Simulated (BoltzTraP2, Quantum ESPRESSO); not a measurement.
Consider BN, space group Cm.

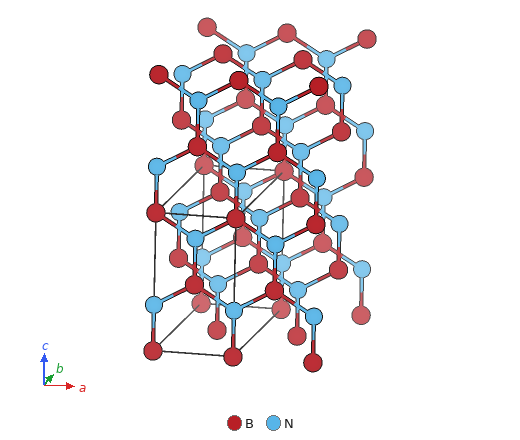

The structure (boron red, nitrogen blue). 2×1×2 conventional cells are drawn. Some periodic images of atoms are drawn too.

The structure is orthorhombic, space group Fmm2 (No. 42). The conventional cell has a = 2.490 Å, b = 6.495 Å, c = 4.306 Å, α = 90.00°, β = 90.00°, γ = 90.00°. Nearest to B lie 3 N at 1.44 Å. Nearest to N lie 3 B at 1.44 Å. Farther neighbours and most contacts between anions are not listed. That group holds within 0.01 Å; judged at 0.001 Å it is Cm (No. 8).

```cif
data_structure
_symmetry_space_group_name_H-M 'P 1'
_symmetry_Int_Tables_number 1
_cell_length_a 2.4873
_cell_length_b 2.4873
_cell_length_c 3.4780
_cell_angle_alpha 100.411
_cell_angle_beta 100.239
_cell_angle_gamma 119.917
_cell_volume 17.41
loop_
_atom_site_label
_atom_site_type_symbol
_atom_site_fract_x
_atom_site_fract_y
_atom_site_fract_z
_atom_site_occupancy
B1 B 0.00255 0.00225 0.99340 1
N2 N 0.33611 0.66868 0.99340 1
```

Method: DFT LDA, scalar-relativistic, plane waves, PseudoDojo norm-conserving pseudopotentials (Quantum ESPRESSO 7.5). Settings: cutoff 84 Ry, 10×10×10 k-mesh, fixed occupations, response threshold 1.00e-16, field response on, q point (0, 0, 0). Semilocal functionals usually give gaps that are too small, and light masses that are too light along with them.

**Question.** Predict the ε∞.

The monoclinic system has no axis of order above two, so three different principal values are allowed. The principal values of the ε∞ are 2.76, 4.87 and 4.90.

ε∞:

```
 4.89 -0.01  0.00
-0.01  4.88  0.00
 0.00  0.00  2.76
```

Measured cost of this study's runs, whether or not they are used above (LDA, BN, 2 atoms, cutoff 84 Ry), on shared hosts:

| program | run | k-mesh | dense mesh | hardware | runs | wall time |
| --- | --- | --- | --- | --- | --- | --- |
| Quantum ESPRESSO's pw.x | SCF | 8×8×8 | – | 4 MPI ranks of Arm Neoverse V2 | 1 | 8.3 s |
| Quantum ESPRESSO's pw.x | cell relaxation | 10×10×10 | – | 4 MPI ranks of Arm Neoverse V2 | 1 | 2.8 min |
| Quantum ESPRESSO's pw.x | SCF | 10×10×10 | – | 4 MPI ranks of Arm Neoverse V2 | 1 | 23 s |
| Quantum ESPRESSO's pw.x | states at fixed density | 8×8×8 | 8×8×8 | 4 MPI ranks of Arm Neoverse V2 | 1 | 9.5 s |
| Quantum ESPRESSO's pw.x | bands at fixed density | – | – | 4 MPI ranks of Arm Neoverse V2 | 8 | 0.86 to 4.5 s each |
| Quantum ESPRESSO's pw.x | relaxation of atoms | 8×8×8 | – | 4 MPI ranks of Arm Neoverse V2 | 4 | 14 to 24 s each |
| Quantum ESPRESSO's ph.x | phonons by linear response | 10×10×10 | – | 4 MPI ranks of Arm Neoverse V2 | 1 | 4.1 min |
| Quantum ESPRESSO's dynmat.x | zone-centre modes, IR and Raman | 10×10×10 | – | 1 thread of Arm Neoverse V2 | 3 | 0.46 to 0.47 s each |

Each time is that of one step. Some steps read the files of earlier runs, which need not all be listed here.

[Launcher and loader lines and one remark on files are left out of these logs.]

[Logs are printed without paths, hosts, clocks, repeated set-up lines and the standing remarks that a program may print on its own settings, such as how far it seeks lower states.]

[Hosts, paths, dates, database ids (printed as entryN), source tags and the programs' standing remarks are cut or masked in the printed files.]
